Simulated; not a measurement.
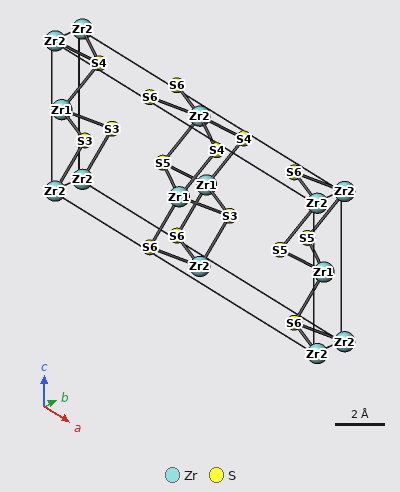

The structure as given in the input (ball-and-stick view of the cell 2 times as large as that of the calculation, set on its symmetry axes, seen slightly off an axis; atoms are numbered from 1 in the order of the input). Near neighbours in the crystal (not all of them lie inside the picture): Zr has 6 S at 2.51 to 2.61 Å; S has 3 Zr at 2.51 to 2.61 Å.

**Run report: ZrS$_{2}$, single-point calculation**

ZrS$_{2}$ (C2/m, 6 atoms in the cell), computed with DFT PBE+D3(BJ), scalar-relativistic, plane waves, PAW, PAW set soft_1, no spin polarisation.

The structure derives from an entry of the Crystallography Open Database. Figures and captions count atoms from 1; the log counts them from 0 in places.

**The input**
```yaml
crystal:
  lattice:
    - [-3.6357706482, 0.0, 0.0]
    - [0.0, 6.2973394873, 0.0]
    - [1.8178853241, -3.1486697437, -5.7218809119]
  atoms:
    - { symbol: Zr, position: [0.5134926742, 0.5138659844, 0.0269853485] }
    - { symbol: Zr, position: [-0.0134926742, -0.0138659844, -0.0269853485] }
    - { symbol: S, position: [0.8735672068, 0.2192415849, 0.7471344135] }
    - { symbol: S, position: [0.3712007117, 0.6921930003, 0.7424014235] }
    - { symbol: S, position: [0.1287992883, 0.8078069997, 0.2575985765] }
    - { symbol: S, position: [0.6264327932, 0.2807584151, 0.2528655865] }
basis:
  ecutwfc: 420
kpoints:
  mp_grid: { grid: [8, 8, 8] }
hamiltonian:
  xc: pbe
  pseudopotentials: { kind: paw, paw: { folder: soft_1 } }
  dispersion: d3bj
scf:
  occupations: { method: gaussian, width: 0.05 }
output:
  forces: true
  stress: true
  eigenvalues: true
  write_density: true
  write_potential: true
  elf: true
  volumetric_format: npy
```

Command:
```bash
dft run input.yaml --threads 2 --pin off --max-ram 4096MiB --backend cpu --events-out ev --progress --plain --runs-dir out
```

**Output**
```
Engine: dft, aarch64-unknown-linux-gnu
Pseudopotentials: kind: paw
Pseudopotential: Zr, paw, valence charge 12, recommended cutoff 420 eV (normal), [file]
Pseudopotential: S, paw, valence charge 6, recommended cutoff 420 eV (normal), [file]
Functional definition: PBE
  parameter kappa = 0.804
  parameter beta = 0.06672455060314922
  exchange = pbe_x(kappa = kappa, mu = beta*pi^2/3)
  correlation = pbe_c(beta = beta)
Crystal: 6 atoms, lattice volume = 131.006 Å³
Basis set: ecut = 420 eV, 2531 PW (Γ), exchange–correlation on 50×90×96 points (8 copies of the dense FFT grid, shifted against one another)
Bands: 30, of which v1, the nominal top of the filled ones, is band 24 counted from 1 (23 counted from 0)
Symmetry: 4 space group operations
Space group: C2/m (ITA 12), of the structure as read, at distance tolerance 5.1e-5 Å
k-points: 150 of 512
Non-local potential: Zr, projectors of the file, l = 0: 3, l = 1: 2, l = 2: 2, l = 3: 1
Non-local potential: S, projectors of the file, l = 0: 2, l = 1: 2, l = 2: 1
PAW form: soft (Blöchl's): semilocal exchange-correlation on the pseudo side does not see the compensation charge
PAW one-centre angular grid: Zr, 590 points (default); XC on 64 Gauss nodes
PAW one-centre angular grid: S, 110 points (default); XC on 64 Gauss nodes
Initial density: superposition of atomic densities (chi_scale 0.1, normalization cell, long waves kept (reshape's long-wave potential 0.05 eV rms))
Initial wavefunctions: pseudopotential atomic-orbital guess
Functional: x = pbe(κ = 0.804, μ = 0.2195149727645171), c = pbe(β = 0.06672455060314922)
SCF iter   1: F=—  HF=-11989.697263 eV  |F-HF|=—  |Δ(HF+E_count)|=         —  Δρ=5.04e-2  dr2=1.14e1  ethr=3.10e-3  ⟨swp⟩=7.0  Hψ=23111  notcnv=0
preconditioner: auto → Resta (q_TF=auto, 2.308 Å⁻¹)  ε∞=8.3  [insulator: Δε(μ)=0.430 eV  Ē_g=6.801 eV  σ=0.050 eV  W_gap=1.00  n_scr=34 (ndim 8)  ℏωp=18.4 eV  f_vac=0.000  D(μ)=0.00/eV (n_scr^D=0)  ε∞_Penn≈8.3]
SCF iter   2: F=—  HF=-11987.725197 eV  |F-HF|=—  |Δ(HF+E_count)|=    1.97e0  Δρ=2.27e-2  dr2=1.62e0  ethr=3.10e-3  ⟨swp⟩=3.0  Hψ=8835  notcnv=0  defer=217
SCF iter   3: F=—  HF=-11987.347763 eV  |F-HF|=—  |Δ(HF+E_count)|=   3.77e-1  Δρ=9.21e-3  dr2=2.64e-1  ethr=3.10e-3  ⟨swp⟩=2.0  Hψ=6765  notcnv=0  defer=217
SCF iter   4: F=—  HF=-11987.311717 eV  |F-HF|=—  |Δ(HF+E_count)|=   3.60e-2  Δρ=3.24e-3  dr2=1.79e-2  ethr=5.51e-4  ⟨swp⟩=2.4  Hψ=6797  notcnv=0  defer=217
SCF iter   5: F=—  HF=-11987.317608 eV  |F-HF|=—  |Δ(HF+E_count)|=   5.89e-3  Δρ=6.54e-4  dr2=1.07e-3  ethr=3.73e-5  ⟨swp⟩=2.0  Hψ=6136  notcnv=0  defer=217
SCF iter   6: F=—  HF=-11987.318825 eV  |F-HF|=—  |Δ(HF+E_count)|=   1.22e-3  Δρ=1.60e-4  dr2=3.83e-5  ethr=2.23e-6  ⟨swp⟩=2.0  Hψ=6745  notcnv=0  defer=217
SCF iter   7: F=—  HF=-11987.318883 eV  |F-HF|=—  |Δ(HF+E_count)|=   5.80e-5  Δρ=3.60e-5  dr2=2.21e-6  ethr=7.97e-8  ⟨swp⟩=2.0  Hψ=6875  notcnv=0  defer=217
SCF iter   8: F=—  HF=-11987.318888 eV  |F-HF|=—  |Δ(HF+E_count)|=   4.64e-6  Δρ=1.09e-5  dr2=2.20e-7  ethr=4.61e-9  ⟨swp⟩=2.0  Hψ=6682  notcnv=0  defer=217
SCF iter   9: F=-11987.318888 eV  HF=-11987.318888 eV  |F-HF|=6.39e-9  |Δ(HF+E_count)|=   2.49e-7  Δρ=2.21e-6  dr2=8.24e-9  ethr=2.08e-10  ⟨swp⟩=18.4  Hψ=37974  notcnv=0
SCF 1 converged in 9 iterations: F = -11987.318888 eV  dr2 = 8.24e-9
  greatest PAW one-centre occupation: 0.997 electrons in one spin orbital (limit 2), on the Zr atom at site 1 (counted from 0), in its partial waves of l = 0
```

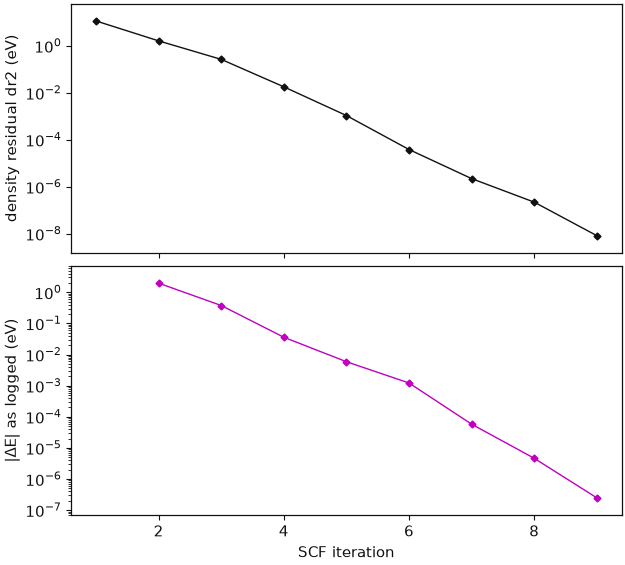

Convergence of the self-consistent field: density residual dr2 and size of the energy change against the SCF iteration. The residual falls at every step.

```
SCF converged after 9 iterations
Free energy (F): -11987.318888 eV
Harris-Foulkes:  -11987.318888 eV  (|F-HF|=6.39e-9)
Internal energy: -11987.318888 eV  (E = F + TS)
E sigma→0 (E₀):  -11987.318888 eV
Fermi energy:    8.129684 eV
--- Per-component energies (eV) ---
  E_band       = -304.758151
  E_kinetic    = 1055.320305
  E_local      = -2410.608041  (includes V_loc(G=0)·N_el)
  E_nonlocal   = 283.578746
  E_hartree    = 845.975145
  E_xc         = -667.167097
  E_vxc        = -699.017449  (∫ρ·V_xc dr)
  E_paw        = -8360.868800  (= ΣΔE_a)
  E_vpaw       = -225.982306  (= ΣTr[D̂ρ^β])
  E_aug_tail   = -0.000048  (compensation charges beyond the density's cutoff)
  E_ewald      = -2731.369578
  E_disp       = -2.179520  (pairwise vdW)
  E_smearing   = -0.000000  (= −TS)
  E_closure    = 0.000000  (closes the sum)
  Σ components = -11987.318888   (vs F -11987.318888, Δ=0.00e0)
--- Forces (eV/Å), atoms counted from 1 ---
  atom   1  Zr    -0.00000000    -0.55089440     0.39625149
  atom   2  Zr     0.00000000     0.55089440    -0.39625149
  atom   3  S      0.00000000    -0.15125232    -0.32429452
  atom   4  S      0.00000000     0.03990390     0.21171738
  atom   5  S     -0.00000000    -0.03990390    -0.21171738
  atom   6  S     -0.00000000     0.15125232     0.32429452
  max |Σ_I F_I| component: 0.00e0 eV/Å
--- Stress (GPa, compression-positive) ---
        0.022396      -0.000000      -0.000000
       -0.000000      -0.243983      -0.196271
       -0.000000      -0.196271      -0.407587
  P = ⅓ Tr σ = -0.2097 GPa (-2.097 kbar)
--- Band table (eV; the first three rows and the last of 150) ---
  k-point 0: bands = ["-41.3213", "-41.3008", "-19.5094", "-19.3934", "-19.3340", "-19.2958", "-19.2363", "-19.2353", "-5.2397", "-4.2378", "-3.6108", "-3.5304", "3.0049", "3.0163", "4.1409", "4.8166", "4.8899", "4.9241", "5.3133", "6.7281", "6.8587", "7.5168", "7.5220", "7.7443", "8.5160", "9.2260", "9.2297", "9.8973", "11.0127", "11.3337"]
  k-point 1: bands = ["-41.3213", "-41.3008", "-19.5094", "-19.3936", "-19.3339", "-19.2958", "-19.2363", "-19.2353", "-5.2007", "-4.2248", "-3.6769", "-3.5495", "3.0320", "3.1486", "4.1865", "4.8239", "4.8830", "4.9522", "5.3261", "6.6762", "6.6832", "7.4405", "7.4933", "7.5020", "8.5626", "9.2200", "9.2214", "10.0007", "11.0144", "11.3327"]
  k-point 2: bands = ["-41.3213", "-41.3008", "-19.5095", "-19.3940", "-19.3337", "-19.2958", "-19.2363", "-19.2353", "-5.0917", "-4.1939", "-3.8419", "-3.6020", "3.0922", "3.5120", "4.3410", "4.8428", "4.8710", "5.0255", "5.3507", "6.2669", "6.5466", "6.7876", "7.4248", "7.4250", "8.6424", "9.1970", "9.2083", "10.1624", "11.0180", "11.3297"]
  k-point 149: bands = ["-41.3003", "-41.3003", "-19.5168", "-19.5167", "-19.3317", "-19.3314", "-19.2962", "-19.2962", "-4.2153", "-4.1794", "-3.6523", "-3.5654", "3.0418", "3.1428", "4.2742", "4.4747", "4.9905", "5.0111", "5.2505", "5.3961", "6.2830", "6.3638", "6.5429", "6.5540", "8.5679", "8.6826", "10.9622", "10.9643", "11.2251", "11.2546"]
```

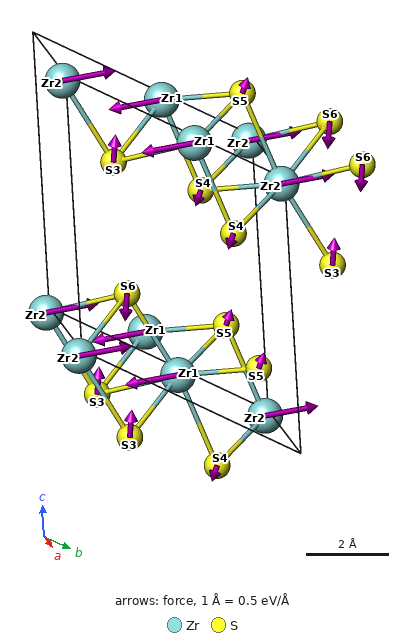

Forces on the atoms as pink arrows (ball-and-stick view of the cell of the calculation, seen slightly off an axis; bonded neighbours outside the cell are drawn too; atoms are numbered from 1 in the order of the input). The largest act on Zr1, Zr2 (0.68 eV/Å); S3, S6 (0.36 eV/Å); S4, S5 (0.22 eV/Å). The geometry is not a stationary point of this energy.

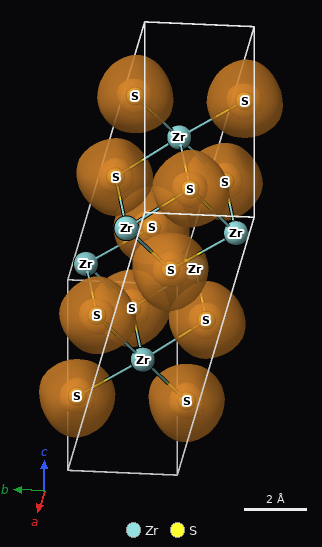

Isosurface of the ELF at 0.7 (orange), seen at an oblique angle. Core shells and regions of very low density are left out. Sticks mark near contacts. The outline is the cell set on symmetry axes. Along the contacts the grid gives the following. Zr–S (2.51 Å): the ELF is about 0.40 at the midpoint. Zr–S (2.59 Å): the ELF is about 0.35 at the midpoint. In a PAW calculation such maps are meaningful between the atoms, not at the nuclei.

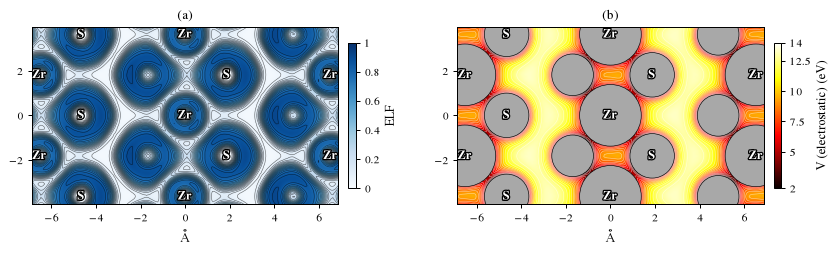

(a) electron localisation function; (b) electrostatic potential energy of an electron on the (001) plane of the conventional cell. Grey discs, where drawn, cover atomic cores. Zr–S (2.61 Å): the ELF is about 0.40 at the midpoint. The strong features right at Zr lie inside the PAW spheres (semicore, d or f shells) and say nothing about bonding. Outside the cores the potential energy rises away from the atoms and is highest about 2.0 Å from the nearest atoms; outside the discs it spans about 11 eV, and its zero is arbitrary.

**Key numbers**

| quantity | value |
| --- | --- |
| outcome | converged |
| space group (tolerance 0.01 Å) | C2/m (12) |
| electrons treated | 48 |
| free energy | −11987.3189 eV |
| Fermi energy | 8.130 eV |
| gap on the k-point mesh | 0.77 eV |
| pressure | −0.21 GPa |
| largest force (length of the vector) | 0.679 eV/Å |
| hardware | 2 threads of Arm Neoverse N1, 98 GiB of memory available, shared host |
| wall time | 44 s (CPU time 86 s) |
| peak memory | 0.65 GiB |
